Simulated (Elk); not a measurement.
**How KBr absorbs and reflects light**

Wanted: where KBr starts to absorb, how strongly, and its refractive index.

Program: Elk 11.2.3 (patched build). Level of theory: DFT, LDA, all-electron APW+lo, Dirac cores, scalar-relativistic bands, independent-particle optical response without local fields. Results are calculated unless marked as measured.

**1. The structure**

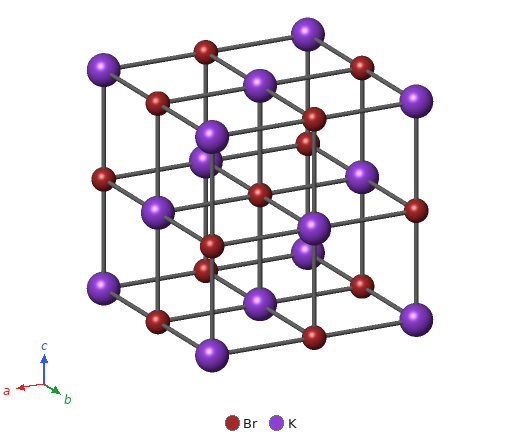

The starting structure, seen from a free direction (bromine red, potassium purple). This picture shows the conventional cell, with its axes. Some periodic images of atoms are drawn too.

**2. Ground state**

The self-consistent density comes first; it also tells whether there is a gap, which decides the occupations and the need for a Drude term.

This step: DFT, LDA, all-electron APW+lo, Dirac cores, scalar-relativistic bands, ground state (Elk 11.2.3 (patched build)).

The input, elk.in:

```
tasks
  0
  120

xctype
  3

nempty
  12

lorbcnd
  .true.

rgkmax
  7.0

swidth
  0.0018375

maxscl
  100

epsengy
  1e-05

sppath
  './'

avec
  0.000000000000 6.236096211265 6.236096211265
  6.236096211265 0.000000000000 6.236096211265
  6.236096211265 6.236096211265 0.000000000000

atoms
  2
  'Br.in'
  1
  0.500000000000 0.500000000000 0.500000000000   0.000 0.000 0.000
  'K.in'
  1
  0.000000000000 0.000000000000 0.000000000000   0.000 0.000 0.000

ngridk
  8 8 8
```

Launch:

```sh
OMP_NUM_THREADS=4 elk
```

Numbers of over 12 decimals in the logs are rounded to 6 here.

Log:

```text
┌─────────────────────────┐
│ Elk code version 11.2.3 │
└─────────────────────────┘

All units are atomic (Hartree, Bohr, etc.)

┌─────────────────────────────────────────────────┐
│ Ground-state run starting from atomic densities │
└─────────────────────────────────────────────────┘

Lattice vectors :
   0.000000000       6.236096211       6.236096211
   6.236096211       0.000000000       6.236096211
   6.236096211       6.236096211       0.000000000

Reciprocal lattice vectors :
 -0.5037755267      0.5037755267      0.5037755267
  0.5037755267     -0.5037755267      0.5037755267
  0.5037755267      0.5037755267     -0.5037755267

Unit cell volume      :    485.0297935
Brillouin zone volume :   0.5114123231

Muffin-tin inner radius fraction :   0.1000000000E-01

Nuclei treated as point charges

Species : 1 (Br)
 parameters loaded from : Br.in
 name : bromine
 nuclear charge    :   -35.00000000
 electronic charge :    35.00000000
 atomic mass :    145656.0816
 muffin-tin radius :    2.400000000
 number of radial points in muffin-tin :    497
 inner part over the whole radius :   0.9934012010E-02
 number on inner part of muffin-tin    :    352
 approximate nuclear radius :   0.7858070945E-04
 number of mesh points to nuclear radius :    172
 atomic positions (lattice), magnetic fields (Cartesian) :
  1 :   0.00000000  0.00000000  0.00000000    0.00000000  0.00000000  0.00000000

Species : 2 (K)
 parameters loaded from : K.in
 name : potassium
 nuclear charge    :   -19.00000000
 electronic charge :    19.00000000
 atomic mass :    71271.84090
 muffin-tin radius :    2.400000000
 number of radial points in muffin-tin :    497
 inner part over the whole radius :   0.9891652203E-02
 number on inner part of muffin-tin    :    349
 approximate nuclear radius :   0.6514746337E-04
 number of mesh points to nuclear radius :    160
 atomic positions (lattice), magnetic fields (Cartesian) :
  1 :   0.50000000  0.50000000  0.50000000    0.00000000  0.00000000  0.00000000

Total number of atoms per unit cell :    2
Total muffin-tin volume :    115.8116716
 ratio of muffin-tin to unit cell volume :   0.2387722840

Spin treatment :
 spin-unpolarised

Number of Bravais lattice symmetries :   48
Number of crystal symmetries         :   48
Crystal has inversion symmetry
Real symmetric eigensolver will be used

k-point grid :      8     8     8
k-point offset :    0.000000000       0.000000000       0.000000000
k-point set is reduced with full crystal symmetry group
Total number of k-points :       29

Muffin-tin radius times maximum |G+k| :    7.000000000
 using average radius
Maximum |G+k| for APW functions       :    2.916666667
Maximum (1/2)|G+k|²                   :    4.253472222
Maximum |G| for potential and density :    12.00000000
Constant for pseudocharge density :    7
 order of it for each species :   14  14
 order of it for pair densities of each species (exact exchange by exxq0 0: 14) :   10  10
Radial integration step length :    1

G-vector grid sizes :     35    35    35
Number of G-vectors :    14163

Maximum angular momentum used for
 APW functions            :    8
 outer part of muffin-tin :    6
 inner part of muffin-tin :    2

Total nuclear charge    :   -54.00000000
Total core charge       :    28.00000000
Total valence charge    :    26.00000000
Total excess charge     :    0.000000000
Total electronic charge :    54.00000000

Effective Wigner radius, rₛ :    1.289521782

Number of empty states         :     24
Total number of valence states :     38
Total number of core states    :     28

Conduction state local-orbitals added automatically
Third-order local-orbitals added for an l without core states : F
Total number of local-orbitals :    121

Exchange-correlation functional :      3     0     0
 Perdew-Wang/Ceperley-Alder, Phys. Rev. B 45, 13244 (1992)
 gradient requirement :    0
 local density approximation (LDA)

Smearing type :    3
 Fermi-Dirac
Smearing width :   0.1837500000E-02
Effective electronic temperature (K) :    580.2366081

Mixing type :    3
 Broyden mixing, J. Phys. A: Math. Gen. 17, L317 (1984)

Kohn-Sham potential initialised from atomic data

┌──────────────────────────────┐
│ Self-consistent loop started │
└──────────────────────────────┘

┌─────────────────┐
│ Loop number : 1 │
└─────────────────┘

Energies :
 Fermi                       :    -0.93057297185019E-01
 sum of occupied eigenvalues :     -1867.0295053994
 electron kinetic            :      3272.9997320558
 core electron kinetic       :      2999.6843756726
 Coulomb                     :     -6356.4110025331
 Coulomb potential           :     -4973.5051140672
 nuclear-nuclear             :     -349.61519574023
 electron-nuclear            :     -7045.4547895510
 Hartree                     :      1038.6589827581
 Madelung                    :     -3869.6584454995
 xc potential                :     -166.52412338796
 exchange                    :     -116.24330436849
 correlation                 :     -4.693841
 electron entropic           :    -0.43323856541912E-11
 total energy                :     -3204.3484160326

Density of states at Fermi energy :   0.5442424805E-07
 (states/Hartree/unit cell)

Estimated indirect band gap :   0.1688660483
 from k-point 1 to k-point 1
Estimated direct band gap   :   0.1688660483
 at k-point 1

Charges :
 core                        :    28.00000000
 valence                     :    26.00000000
 interstitial                :    2.791491035
 muffin-tins (core leakage)
  species : 1 (Br)
   atom 1                    :    33.66180260     (  0.1729443112E-04)
  species : 2 (K)
   atom 1                    :    17.54670637     ( -0.3352649671E-05)
 total in muffin-tins        :    51.20850896
 total calculated charge     :    53.99999339
 total charge                :    54.00000000
 error                       :   0.6609168032E-05

┌─────────────────┐
│ Loop number : 2 │
└─────────────────┘

Energies :
 Fermi                       :    -0.91936565111048E-01
 sum of occupied eigenvalues :     -1866.9711376368
 electron kinetic            :      3272.4725211773
 core electron kinetic       :      2999.4140699697
 Coulomb                     :     -6356.3945963475
 Coulomb potential           :     -4973.5299524258
 nuclear-nuclear             :     -349.61519574023
 electron-nuclear            :     -7045.3969120635
 Hartree                     :      1038.6175114562
 Madelung                    :     -3869.6296201346
 xc potential                :     -165.91370638842
 exchange                    :     -116.24179831424
 correlation                 :     -4.693774
 electron entropic           :    -0.43312359411286E-11
 total energy                :     -3204.8576477991

Density of states at Fermi energy :   0.5442563463E-07
 (states/Hartree/unit cell)

Estimated indirect band gap :   0.1684598846
 from k-point 1 to k-point 1
Estimated direct band gap   :   0.1684598846
 at k-point 1

Charges :
 core                        :    28.00000000
 valence                     :    26.00000000
 interstitial                :    2.793889461
 muffin-tins (core leakage)
  species : 1 (Br)
   atom 1                    :    33.65887734     (  0.1730168950E-04)
  species : 2 (K)
   atom 1                    :    17.54723320     ( -0.3352674669E-05)
 total in muffin-tins        :    51.20611054
 total calculated charge     :    53.99999339
 total charge                :    54.00000000
 error                       :   0.6611871449E-05

RMS change in Kohn-Sham potential (target) :   0.9371004576E-01 (  0.1000000000E-05)
Absolute change in total energy (target)   :   0.5092317665     (  0.1000000000E-04)

[... 12 loops left out ...]

┌──────────────────┐
│ Loop number : 15 │
└──────────────────┘

Energies :
 Fermi                       :     0.65500045288574E-02
 sum of occupied eigenvalues :     -1862.2153172030
 electron kinetic            :      3272.7181826312
 core electron kinetic       :      2999.8264406614
 Coulomb                     :     -6355.9426529683
 Coulomb potential           :     -4974.8678008091
 nuclear-nuclear             :     -349.61519574023
 electron-nuclear            :     -7043.1446479382
 Hartree                     :      1036.8171907101
 Madelung                    :     -3868.5087525638
 xc potential                :     -160.06569902519
 exchange                    :     -116.18206334361
 correlation                 :     -4.690576
 electron entropic           :    -0.42622709933554E-11
 total energy                :     -3204.0971096143

Density of states at Fermi energy :   0.5442248572E-07
 (states/Hartree/unit cell)

Estimated indirect band gap :   0.1481591206
 from k-point 1 to k-point 1
Estimated direct band gap   :   0.1481591206
 at k-point 1

Charges :
 core                        :    28.00000000
 valence                     :    26.00000000
 interstitial                :    2.922982250
 muffin-tins (core leakage)
  species : 1 (Br)
   atom 1                    :    33.50128332     (  0.1718070602E-04)
  species : 2 (K)
   atom 1                    :    17.57573443     ( -0.3353842954E-05)
 total in muffin-tins        :    51.07701775
 total calculated charge     :    53.99999378
 total charge                :    54.00000000
 error                       :   0.6222783796E-05

RMS change in Kohn-Sham potential (target) :   0.1614204390E-07 (  0.1000000000E-05)
Absolute change in total energy (target)   :   0.5615798727E-05 (  0.1000000000E-04)

Convergence targets achieved

┌──────────────────┐
│ Loop number : 16 │
└──────────────────┘

Energies :
 Fermi                       :     0.65500236842071E-02
 sum of occupied eigenvalues :     -1862.2153177297
 electron kinetic            :      3272.7181818362
 core electron kinetic       :      2999.8264401263
 Coulomb                     :     -6355.9426525656
 Coulomb potential           :     -4974.8678003304
 nuclear-nuclear             :     -349.61519574023
 electron-nuclear            :     -7043.1446476280
 Hartree                     :      1036.8171908026
 Madelung                    :     -3868.5087524004
 xc potential                :     -160.06569923549
 exchange                    :     -116.18206334313
 correlation                 :     -4.690576
 electron entropic           :    -0.42622717036658E-11
 total energy                :     -3204.0971100061

Density of states at Fermi energy :   0.5442249240E-07
 (states/Hartree/unit cell)

Estimated indirect band gap :   0.1481591111
 from k-point 1 to k-point 1
Estimated direct band gap   :   0.1481591111
 at k-point 1

Charges :
 core                        :    28.00000000
 valence                     :    26.00000000
 interstitial                :    2.922982268
 muffin-tins (core leakage)
  species : 1 (Br)
   atom 1                    :    33.50128329     (  0.1718070375E-04)
  species : 2 (K)
   atom 1                    :    17.57573444     ( -0.3353842770E-05)
 total in muffin-tins        :    51.07701773
 total calculated charge     :    53.99999378
 total charge                :    54.00000000
 error                       :   0.6222781906E-05

┌──────────────────────────────┐
│ Self-consistent loop stopped │
└──────────────────────────────┘

Wrote STATE.OUT
```

Elapsed: 6.6 s, on 4 threads of Arm Neoverse V1, shared host; peak memory 0.08 GiB; 20 s of CPU time.

This step gave:

```
total energy           : -3204 Ha
Fermi energy           : 0.1782 eV
DOS at the Fermi level : 2.00e-9 states/eV/cell
gap on the k-mesh      : 4.032 eV
direct gap on the mesh : 4.032 eV
```

There is a gap, 4.03 eV on this mesh (points off the mesh can give less), so no carriers' term is needed.

**3. Independent particles**

The spectrum is a sum over vertical transitions between filled and empty bands at the fixed density, so many empty bands are needed.

This step: DFT, LDA, all-electron APW+lo, Dirac cores, scalar-relativistic bands, independent-particle optical response without local fields (Elk 11.2.3 (patched build)).

elk.in: that of step 2 with these lines changed.

```diff
@@ -1,4 +1,6 @@
 tasks
-  0
-  120
+  121
+
+optcomp
+  1 1
 
@@ -17,9 +19,7 @@
 swidth
-  0.0018375
+  0.0055124
 
-maxscl
-  100
-
-epsengy
-  1e-05
+wplot
+  400 100 0
+  0.0 0.58799
```

Launch:

```sh
OMP_NUM_THREADS=4 elk
```

Log:

```text
┌─────────────────────────────────┐
│ Elk code version 11.2.3 started │
└─────────────────────────────────┘

┌────────────────────┐
│ Current task : 121 │
└────────────────────┘

Info(findsymcrys): atomic basis shift (lattice) :
  0.5000000000      0.5000000000      0.5000000000
See GEOMETRY.OUT for new atomic positions

Info(dielectric):
 dielectric tensor written to EPSILON_ij.OUT
 optical conductivity written to SIGMA_ij.OUT
 for components
  i = 1, j = 1

┌──────────────────┐
│ Elk code stopped │
└──────────────────┘
```

The job ended after 0.76 s (4 threads; peak memory 0.04 GiB; 3 s of CPU time).

This step gave:

| Property | Result |
| --- | --- |
| electronic dielectric constant ε∞, mean over x, y and z (by symmetry where fewer were run) | 2.907 |
| main peak of Im epsilon, first axis | 6.829 eV |

The Im ε, E ∥ x has structure finer than the step of the table below, so its rows give means over 1 eV, whole bins alone (the curve runs from 0 to 16.0 eV). Peaks (eV: height): 6.8: 4.56, 9.0: 4.56, 15.0: 1.70.

Values under the direct gap are tails of Lorentzian lines. Im ε, E ∥ x against photon energy; means over each step:

```csv
photon energy (eV),"Im ε, E ∥ x"
1,0.00984
2,0.0232
3,0.0506
4,0.275
5,0.971
6,2.34
7,3.85
8,2.39
9,3.61
10,2.66
11,1.12
12,0.792
13,0.559
14,0.531
15,1.47
```

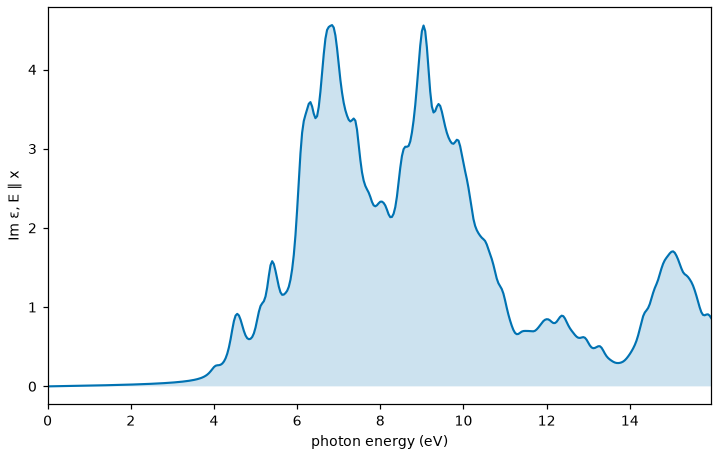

Im ε, E ∥ x against photon energy.

Re ε, E ∥ x against photon energy:

```csv
photon energy (eV),"Re ε, E ∥ x"
0,2.91
2,3.04
4,3.78
6,5.53
8,1.83
10,-0.500
12,0.495
14,1.39
```

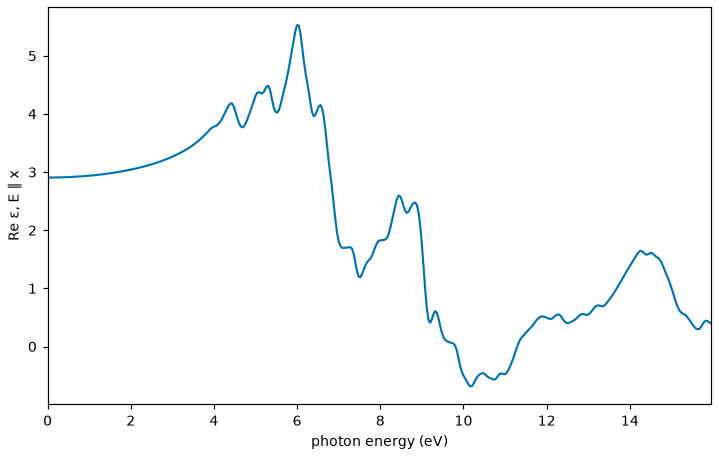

Re ε, E ∥ x against photon energy.

Reflectivity at normal incidence, E ∥ x against photon energy; read off at these points:

```csv
photon energy (eV),"reflectivity at normal incidence, E ∥ x (%)"
0.0,6.79
1.0,6.92
2.0,7.36
3.0,8.27
4.0,10.4
5.0,12.6
6.0,18.4
7.0,21.3
8.0,12.3
9.0,23.2
9.1,25.4
10.0,28.0
10.2,29.4
11.0,29.4
12.0,7.12
13.0,4.39
14.0,1.36
15.0,9.82
15.6,11.7
```

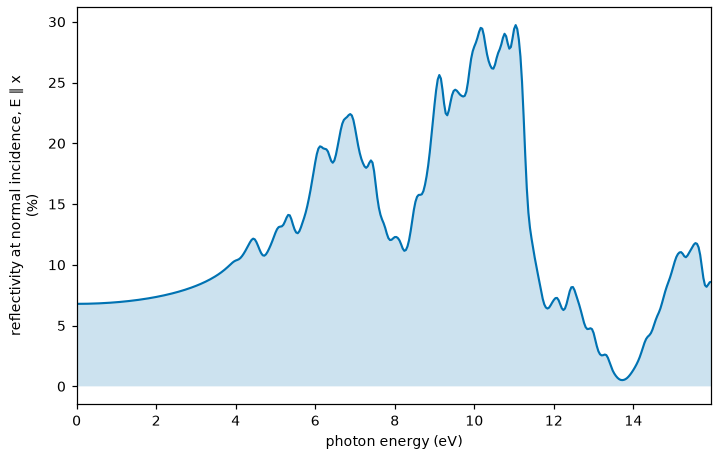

Reflectivity at normal incidence, E ∥ x against photon energy.

The refractive index n and extinction k by photon energy:

```csv
photon energy (eV),n,k
0,1.70,0
2,1.74,0.00653
4,1.95,0.0626
6,2.40,0.465
8,1.55,0.753
10,1.09,1.30
12,0.859,0.493
14,1.19,0.172
```

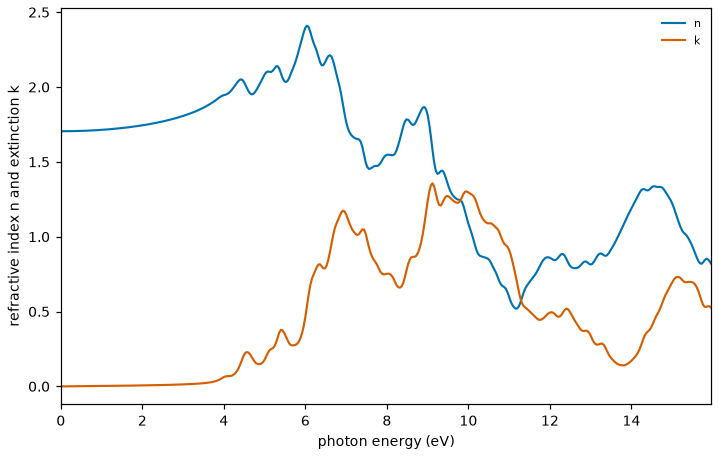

Refractive index n and extinction k, plotted against photon energy.

The loss function −Im 1/ε at q → 0, E ∥ x has structure finer than the step of the table below, so its rows give means over 1 eV, whole bins alone (the curve runs from 0 to 16.0 eV). Peaks (eV: height): 11.3: 1.52, 12.6: 1.04.

Values under the direct gap are tails of Lorentzian lines. The loss function −Im 1/ε at q → 0, E ∥ x by energy loss; means over each step:

```csv
energy loss (eV),"loss function −Im 1/ε at q → 0, E ∥ x"
1,0.00113
2,0.00248
3,0.00466
4,0.0176
5,0.0525
6,0.0807
7,0.195
8,0.263
9,0.227
10,0.376
11,0.927
12,0.961
13,0.825
14,0.253
15,0.463
```

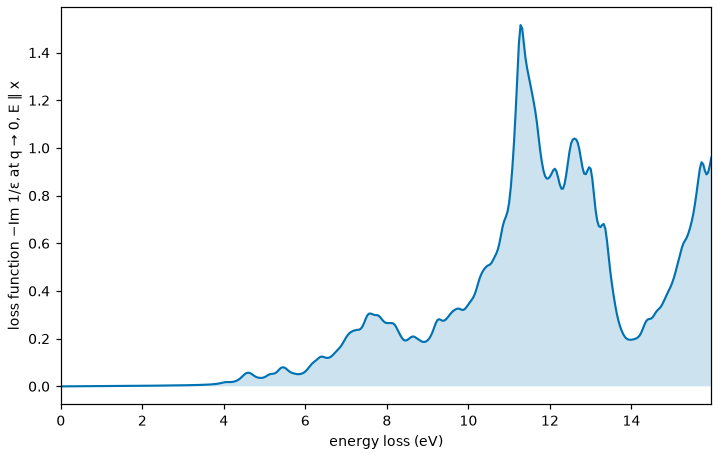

Loss function −Im 1/ε at q → 0, E ∥ x, plotted against energy loss.

From ε follow the optical constants at some laser and lamp lines:

```csv
wavelength (nm),n,k,R (%),1/α
1550,1.71,0.002,6.9,55 µm
800,1.73,0.005,7.1,14 µm
532,1.76,0.008,7.6,5.2 µm
405,1.81,0.014,8.4,2.3 µm
365,1.85,0.019,8.9,1.5 µm
248,2.08,0.178,12.6,111 nm
193,2.15,0.794,18.5,19 nm
```

Below the direct gap, k and the depth come from the tails of the Lorentzian lines, not from transitions.

Rows near the edge hang on the gap, which this functional as a rule makes too small, and phonon-assisted absorption is left out.

**4. Results**

| Quantity | Value |
| --- | --- |
| electronic dielectric constant ε∞, mean over x, y and z (by symmetry where fewer were run) (independent particles) | 2.91 |
| main peak of Im epsilon, first axis | 6.83 eV |

At this level (LDA, independent particles) KBr has ε∞ = 2.91 and n = 1.71 at 1550 nm, and Im ε peaks at 6.8 eV. On the mesh the gap is 4.03 eV and the least direct gap 4.03 eV. Distinct maxima of Im ε, read by a parabola through the highest points, lie at 6.31 eV (3.6), 6.83 eV (4.6), 9.04 eV (4.6) and 15.03 eV (1.7). Excitons and phonon-assisted transitions are missing, and so are local fields; LDA gaps are as a rule too small, which pulls the onset down and ε∞ up. The sum runs over mesh points, so small or evenly spaced maxima can still be ripples of the mesh.

[Machine, clock and banner lines and Python warnings are left out of the logs.]

[Logs are printed without paths, hosts, clocks, repeated set-up lines and the standing remarks that a program may print on its own settings, such as how far it seeks lower states.]

[Hosts, paths, dates, database ids (printed as entryN), source tags and the programs' standing remarks are cut or masked in the printed files.]
